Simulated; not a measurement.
## Single-point calculation, with input and output: GaICl2

System: GaICl2.
Method: RHF/STO-3G.

The geometry comes from this level: PBE0-D4/def2-SVP.

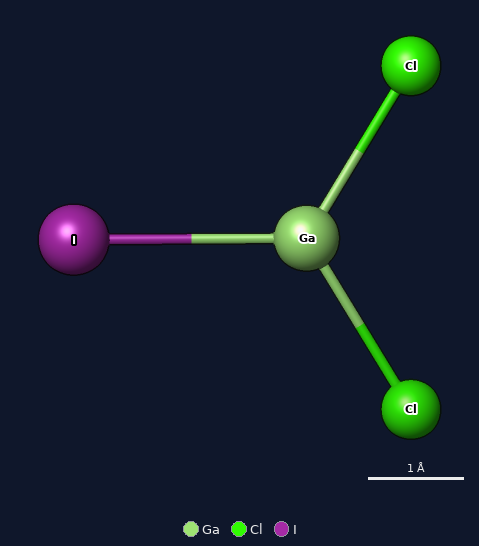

Figure 1. The structure (ball-and-stick view, seen on its broad side). Sticks mark near contacts. Bond lengths as drawn: Cl–Ga 2.13 Å and Ga–I 2.45 Å.

## Input
```yaml
crystal:
  periodic: [false, false, false]
  atoms:
    - {symbol: Ga, position_ang: [0.032614, 0.054920, -0.000163]}
    - {symbol: Cl, position_ang: [2.161291, 0.069710, 0.011729]}
    - {symbol: Cl, position_ang: [-0.973453, 1.930855, -0.017838]}
    - {symbol: I, position_ang: [-1.220442, -2.055486, 0.006272]}
basis:
  gaussian: {orbitals: STO-3G}
hamiltonian: {xc: hf}
scf: {omitted_lower_state_checks: [starts]}
output: {orbitals: {seedname: orbitals}}
```

Run on 4 threads of Arm Neoverse V1, 23 GiB of memory available, shared host.

Command:
```bash
dft run in.yaml --threads 4 --pin off --events-out ev --progress --plain --max-ram 3916MiB
```

## Output
```
Functional definition: HF
  name "HF"
  cite "Fock, Z. Phys. 61, 126 (1930) doi:10.1007/BF01340294"
  parent pbe
  exchange = exact_x
  correlation = 0
these checks for a lower state are left out or cut short: starts
663 factors; integrals over basis functions are off by at most 1.7e-5 eV
mean field evaluation 1: about -262885.1465 eV, gradient 2.0e1 eV
mean field evaluation 2: about -262885.1587 eV, gradient 2.0e1 eV
mean field evaluation 4: about -262887.5208 eV, gradient 1.3e0 eV
mean field evaluation 8: about -262887.5356 eV, gradient 3.7e-3 eV
mean field -262887.53557406 eV, -9660.9387407749 hartree, gradient 1.1e-5 eV, S^2 0.000000; 0 other end points of the search recorded, 0 dependent functions left out
reference -262887.53557406 eV, -9660.9387407749 hartree; 59, 59 occupied and 4, 4 virtual orbitals, 663 factors
Total energy: -262887.53557406 eV, -9660.9387407749 hartree
Checks for a lower state left out: starts
```

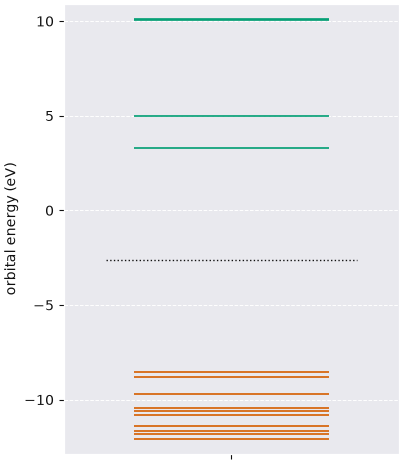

Figure 2. Orbital energies near the frontier; the dotted line parts filled from empty levels, and levels within 0.02 eV of each other stand side by side. Highest filled −8.53 eV, lowest empty 3.32 eV, 11.85 eV apart.

## Results in brief

```csv
quantity,value
outcome,converged
total energy,−262887.5356 eV
SCF solution under orbital rotations,stable
HOMO,−8.53 eV
LUMO,3.32 eV
peak memory,0.38 GiB
```

Timing: the run behind this (4 atoms in its input) took 0.45 s of wall time on 4 threads of Arm Neoverse V1. The machine was shared, so the time is rough. The program was a development build.
